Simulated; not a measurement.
# Te_N in AlN (F-43m), charge +1, part 2 of 2

One charge state (+1) of a substitutional impurity in AlN (F-43m), run in a cell of 54 host atoms with 1 N taken out and 1 Te put in.

Plane-wave PAW DFT, r2SCAN; relaxation and single points of a defect supercell at fixed charge in a uniform background.

So far: The starting structure; Relaxation, r2SCAN.

### Step 3. Single point

Level of this step: plane-wave PAW DFT, r2SCAN; single point of a charged defect supercell on the structure relaxed with r2SCAN; PAW set soft_1.

The relaxed structure is kept and the sampling changed to a 2×2×2 shifted mesh. This run also reports how far each state near the gap is spread.

The sampling is now a 2×2×2 shifted mesh.

Contents of qp1.point/input.yaml:

```yaml
crystal:
  checkpoint: "../qp1.relax.run"
  host: checkpoint
total_charge: 1
basis:
  ecutwfc: 500
  xc_grid: 2
hamiltonian:
  xc: r2scan
  pseudopotentials: { kind: paw, paw: { folder: soft_1 } }
kpoints:
  mp_grid: { grid: [2, 2, 2], shift: [0.5, 0.5, 0.5] }
scf:
  occupations: { method: fermi_dirac, width: 0.01 }
  max_iter: 100
output:
  forces: true
  eigenvalues: true
  charged_corrections:
    epsilon: 4.64
    static_epsilon: 8.51
    defect_position: [0.416667, 0.416667, 0.416667]
  eigenstates: { localisation: true }
  populations: true
  band_densities: [{ bands: [v1, v1] }, { bands: [c1, c1] }]
  write_density: true
  write_potential: true
  volumetric_format: npy
checkpoint:
  read: "../qp1.relax.run"
  write: "../qp1.point.run"
  compress: false
  write_wavefunctions: false
  write_every: 100000
```

Run with:

```console
$ dft run input.yaml --threads 4 --pin off --max-ram 7536MiB --backend cpu --events-out ev --progress --plain --runs-dir out
```

Numbers of over 12 decimals in the logs are rounded to 6 here.

The log of the run:

```text
[...]
Warning: at least one further symmetry operation maps every atom of the structure, as the run holds it, onto an atom to within 2.25e-5 (fractional), and is not used: no operation is sought that the atoms, as the run holds them, miss by more than 2.00e-5, [...]
crystal.checkpoint: the structure is that of <dir>, a `relax` run, at its step 8: its result, under r2scan at a charge of 1 e; 54 atoms read, 0 with a starting moment; crystal.structure_sha256 for this input is
[...]
Crystal: 54 atoms, lattice volume = 563.102 Å³
Basis set: ecut = 500 eV, 14331 PW (Γ), exchange–correlation on 144×144×144 points (8 copies of the dense FFT grid, shifted against one another)
Bands: 167, of which v1, the nominal top of the filled ones, is band 113 counted from 1 (112 counted from 0)
Symmetry: 1 space group operations
[...]
k-points: 4 of 8 (time reversal used)
[...]
SCF iter   7: F=-31679.009786 eV  HF=-31679.009786 eV  |F-HF|=5.82e-10  |Δ(HF+E_count)|=   5.02e-8  Δρ=1.45e-6  dr2=1.03e-8  dr2_τ=1.10e-9  ethr=4.42e-11  ⟨swp⟩=22.5  Hψ=6207  notcnv=0
SCF 1 converged in 7 iterations: F = -31679.009786 eV  dr2 = 1.03e-8
[...]
SCF converged after 7 iterations
Free energy (F): -31679.009786 eV
[...]
Internal energy: -31679.009786 eV  (E = F + TS)
E sigma→0 (E₀):  -31679.009786 eV
Fermi energy:    9.688345 eV
[...]
--- Forces (eV/Å), atoms counted from 1 ---
  atom   1  Al     0.03720526     0.03665441     0.03732925
  atom   2  N     -0.02626907    -0.02729296    -0.02581441
  [... 7 atoms left out ...]
  atom  10  N      0.00970457    -0.04827317    -0.04890818
  [... 11 atoms left out ...]
  atom  22  N     -0.04819535     0.01101563    -0.04827567
  [... 1 atom left out ...]
  atom  24  N     -0.11653547    -0.05097890    -0.02848452
  [... 1 atom left out ...]
  atom  26  N     -0.04854082    -0.04962554     0.01050868
  atom  27  Al     0.00665978     0.00727231     0.00620293
  atom  28  Te    -0.00360462    -0.00415899    -0.00596108
  atom  29  Al     0.08202310     0.08194075     0.00380538
  [... 3 atoms left out ...]
  atom  33  Al     0.08195993     0.00364556     0.08270351
  [... 6 atoms left out ...]
  atom  40  N     -0.02829837    -0.05085372    -0.11734637
  [... 4 atoms left out ...]
  atom  45  Al     0.00387118     0.08312895     0.08461811
  [... 9 atoms left out ...]
  max |Σ_I F_I| component: 3.95e-3 eV/Å
--- Charged-cell corrections in eV (Makov–Payne, q = +1.000 e, ε = 4.640 of the electrons, 8.510 with the ions) ---
[...]
E_corr1          = +0.542727  (monopole, q²α_M/2εL)
  F Makov-Payne    = n/a  (the rows are of the electrons' constant alone; dft place-levels tells what screens the charge)
[...]
--- Band table (eV) ---
[...]
[... further k-points left out ...]
--- Löwdin populations: 54 sites ---
  site symbol       q [e]
     0     Al      1.8760
     1      N      6.0233
  [... 7 atoms left out ...]
     9      N      6.0514
  [... 11 atoms left out ...]
    21      N      6.0513
  [... 1 atom left out ...]
    23      N      6.0519
  [... 1 atom left out ...]
    25      N      6.0514
    26     Al      2.0575
    27     Te     15.7165
    28     Al      2.0599
  [... 3 atoms left out ...]
    32     Al      2.0599
  [... 6 atoms left out ...]
    39      N      6.0519
  [... 4 atoms left out ...]
    44     Al      2.0599
  [... 9 atoms left out ...]
  spilling = 0.007836 (of n_electrons = 226.000000)
--- Band densities, each state counted as filled ---
  window                                       electrons  max residual (eV)  cut levels
  bands: [v1, v1]                               2.000000             1.5e-9           1
  bands: [c1, c1]                               2.000000             2.3e-4           0
```

The job ended after 52 s (4 threads of Intel Xeon Platinum 8259CL at 2.50GHz (Skylake/Cascade Lake), shared host; peak memory 2.6 GiB).

The column dr2 measures how far the density is from self-consistency, as an energy; F and HF (Harris–Foulkes) agree once it is small.

Under r2SCAN at a 2×2×2 shifted mesh the largest force component on this structure is 0.12 eV/Å, so it isn't at rest in these settings.

States next to the filling edge at the first k-point, on the run's own zero (eigenstates.tsv). The participation number counts the atoms that a state is spread over, of 54; bands count from 0.

| spin | band | energy (eV) | occupation | participation | largest share on | share |
| --- | --- | --- | --- | --- | --- | --- |
| both | 107 | 6.877 | 2.00 | 30.1 | N42 | 0.07 |
| both | 108 | 7.099 | 2.00 | 21.8 | N36 | 0.09 |
| both | 109 | 7.100 | 2.00 | 21.8 | N48 | 0.10 |
| both | 110 | 7.733 | 2.00 | 7.6 | Te28 | 0.30 |
| both | 111 | 8.084 | 2.00 | 7.4 | Te28 | 0.29 |
| both | 112 | 8.084 | 2.00 | 7.4 | Te28 | 0.29 |
| both | 113 | 11.693 | 0.00 | 35.4 | Al27 | 0.07 |
| both | 114 | 11.998 | 0.00 | 35.8 | Al33 | 0.07 |
| both | 115 | 11.998 | 0.00 | 35.8 | Al45 | 0.07 |
| both | 116 | 12.346 | 0.00 | 30.6 | Al27 | 0.10 |
| both | 117 | 12.903 | 0.00 | 42.8 | Al45 | 0.05 |

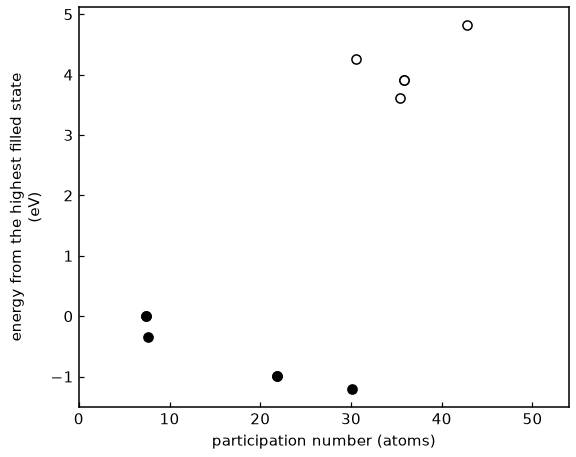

States next to the filling edge at the first k-point: energy against spread. Filled marks are occupied, open marks empty.

Under r2SCAN at the first k-point of a 2×2×2 shifted mesh, the highest filled state is spread over 7 of 54 atoms, and the lowest empty one, 3.61 eV above it, is spread over 35 of 54 atoms.

Löwdin populations of the atoms near the centre, and their excess over far atoms of the same element, which can also hold differences between inequivalent host sites (the log counts sites from 0):

| atom | distance from the centre (Å) | electrons | excess |
| --- | --- | --- | --- |
| Te28 | 0.01 | 15.716 | - |
| Al29 | 2.33 | 2.060 | 0.173 |
| Al45 | 2.33 | 2.060 | 0.173 |
| Al33 | 2.34 | 2.060 | 0.173 |
| Al27 | 2.34 | 2.057 | 0.170 |
| N22 | 3.15 | 6.051 | 0.015 |
| N24 | 3.15 | 6.052 | 0.016 |
| N40 | 3.15 | 6.052 | 0.016 |

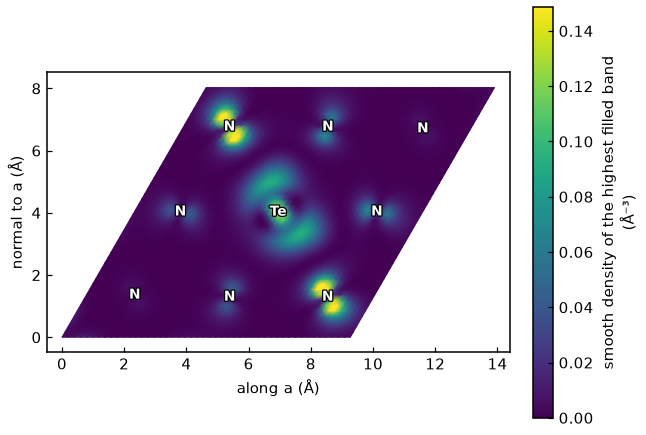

Smooth density of the highest filled band in the ac plane at fractional y = 0.417, through the centre, with atoms of N and Te within 0.45 Å of it.

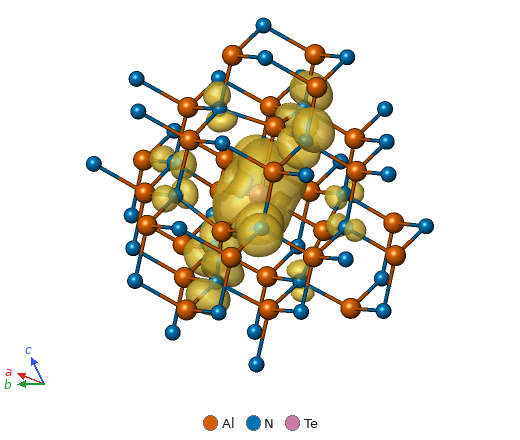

Surface of smooth density of the highest filled band = 0.015 Å⁻³, which holds about 70 % of the integral of its size. Atoms within 5.5 Å of the centre are drawn.

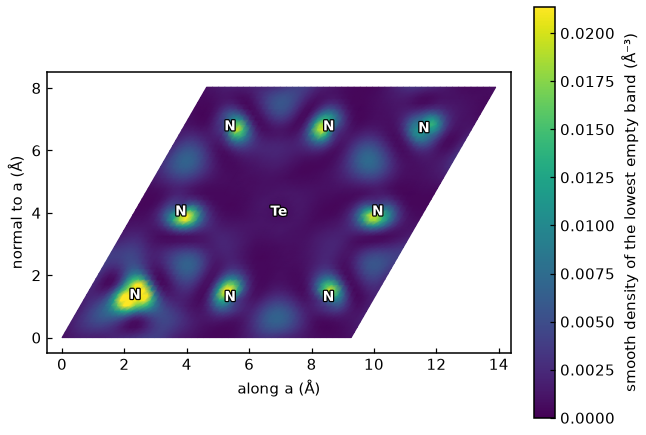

Smooth density of the lowest empty band in the ac plane at fractional y = 0.417, through the centre, with atoms of N and Te within 0.45 Å of it.

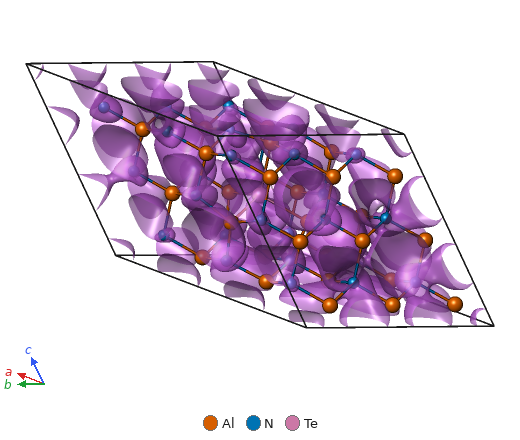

Surface of smooth density of the lowest empty band = 0.0035 Å⁻³, which holds about 70 % of the integral of its size.

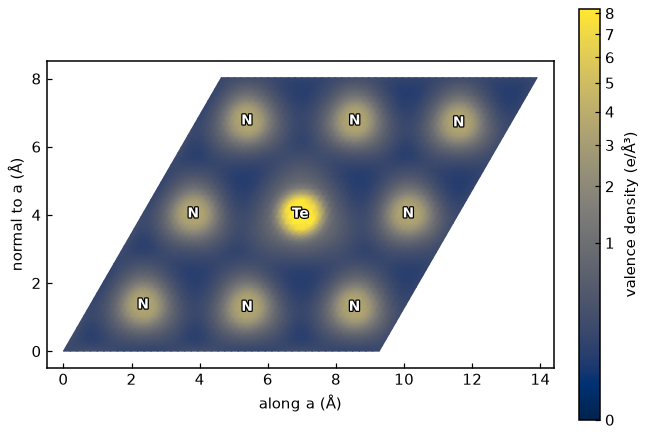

Valence density in the ac plane at fractional y = 0.417, through the centre, with atoms of N and Te within 0.45 Å of it. It is the smooth field of the valence electrons, not physical close to the nuclei. The colour scale is stretched toward low values.

From the caveats of place-levels on the r2SCAN run of this state at a 2×2×2 shifted mesh, each cut to its opening words:

- charge +1: it parts from the run at its places by a charge that spreads by about 2.1 Å along one vector (1.3 Å or more is wide), by its potential at epsilon 4.64, taken [...]
- charge +1: its alignment with the host at atomic sites is doubtful: the mean over the far sites moves by +0.0799 eV from their farther parts to their nearer, more than [...]

### Step 4. Outcome

```yaml
charge: +1
total_moment: none, the run has no spin polarisation
energy_gained_in_the_first_finished_relaxation_of_this_state_as_set_up: 17.81 eV, from the randomly displaced start
largest_displacement_from_the_ideal_sites: 0.45 Å
neighbours_of_te28: Al 2.33, Al 2.33, Al 2.33, Al 2.33, N 3.15, N 3.15, N 3.15, N 3.16, N 3.16, N 3.16, N 3.16, N 3.16, N 3.16, N 3.16 Å
move_of_te28_off_its_site: 0.01 Å
highest_filled_state_at_the_first_k_point: spread over 7 of 54 atoms
lowest_empty_state_at_the_first_k_point: 3.61 eV above it, spread over 35 of 54 atoms
```

In words: At charge +1 the cell relaxes by 17.81 eV from its start (a figure that depends in part on that start) in its first finished relaxation; after the last one (r2SCAN) atoms stand up to 0.45 Å from the ideal sites; at the first k-point the highest filled state is spread over 7 of 54 atoms and the lowest empty one lies 3.61 eV above it. place-levels (r2SCAN) holds charge +1 at 0 μB, and puts (+1/0) at 3.55 eV above the valence top, with a gap of 3.92 eV. The energy fell by 17.815 eV from the randomly displaced start; against the sites as typed, Al27 ends farthest off, by 0.45 Å, once the mean shift is taken out. Against a neutral run at the same places, place-levels reads the difference in charge as wide (2.11 Å where it is widest against the cell, wide from 1.31 Å); the carrier so read can be that of either run. Keep in mind: r2SCAN makes the gap too small and tends to spread out bound carriers; spin–orbit coupling, which can matter with heavy atoms, is left out; force components of up to 0.12 eV/Å remain in a run at the final settings.

[Logs are printed without paths, hosts, clocks, repeated set-up lines and the standing remarks that a program may print on its own settings, such as how far it seeks lower states.]

[Hosts, paths, dates, database ids (printed as entryN), source tags and the programs' standing remarks are cut or masked in the printed files.]

[A defect's name tells the site on which it was built; relaxed atoms can leave that site.]

[For some hosts the program warned that the k-mesh of the response run may be too coarse for force constants and the static dielectric constant; such warnings are not shown here.]
